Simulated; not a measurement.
What is the Fermi surface of one free-standing YCl layer cut from the bulk crystal (space group of the slab cell P-3m1)?

```
Y Cl
1.0
     3.75230    0.00000    0.00000
    -1.87615    3.24959    0.00000
     0.00000    0.00000   19.14908
Y Cl
2 2
Direct
  0.66667 0.33333 0.57211
  0.33333 0.66667 0.42789
  0.00000 0.00000 0.33944
  0.00000 0.00000 0.66056
```

Theory: DFT PBE, spin-orbit coupling, plane waves, PAW; levels and slopes on a k mesh at the converged density. Non-magnetic. With an inversion centre and no moment every band is doubly degenerate; a pair is shown and named once. Mesh 24×24×1, interpolated with the band slopes. The geometry was not relaxed (largest force 0.3 eV/Å).

Two doubly degenerate bands cross the Fermi level. The density of states at the Fermi level is 14 states/eV per primitive cell.

Band pair 35/36: six hole pockets on the K–Γ line, no more than about three mesh steps wide (each 1.1 % of the zone); mean Fermi speed 0.42 × 10⁵ m/s; weight Y (90 %) and Cl (10 %).
Band pair 37/38: three electron closed contours centred at M (each 2.2 % of the zone); mean Fermi speed 0.67 × 10⁵ m/s; weight Y (92 %) and Cl (8 %).
Weights are shares of the states' density in the atoms' Voronoi cells.
The shape of the surface of all these bands changes its kind within 0.04 eV of this level, so small parts may appear, vanish, join or separate.

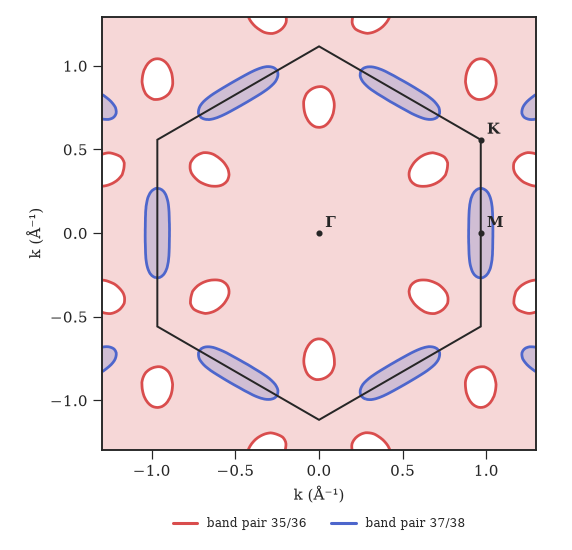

Contours mark where each band crosses the level; filled states are shaded.

Band pair 35/36 and band pair 37/38 end within 0.03 eV of the Fermi level, so pockets and density of states there aren't settled. Necks and pockets thinner than about two mesh steps aren't resolved, so separate pockets may in truth be joined.

The run behind this (4 atoms in its input) took 5.6 min on one thread of Arm Neoverse V2, with a peak memory of 1.2 GiB. The command was `dft run input.yaml --threads 1 --pin off --max-ram 3072MiB --backend cpu --events-out ev --progress --plain --runs-dir out`. The host was shared, and the program was a development build.
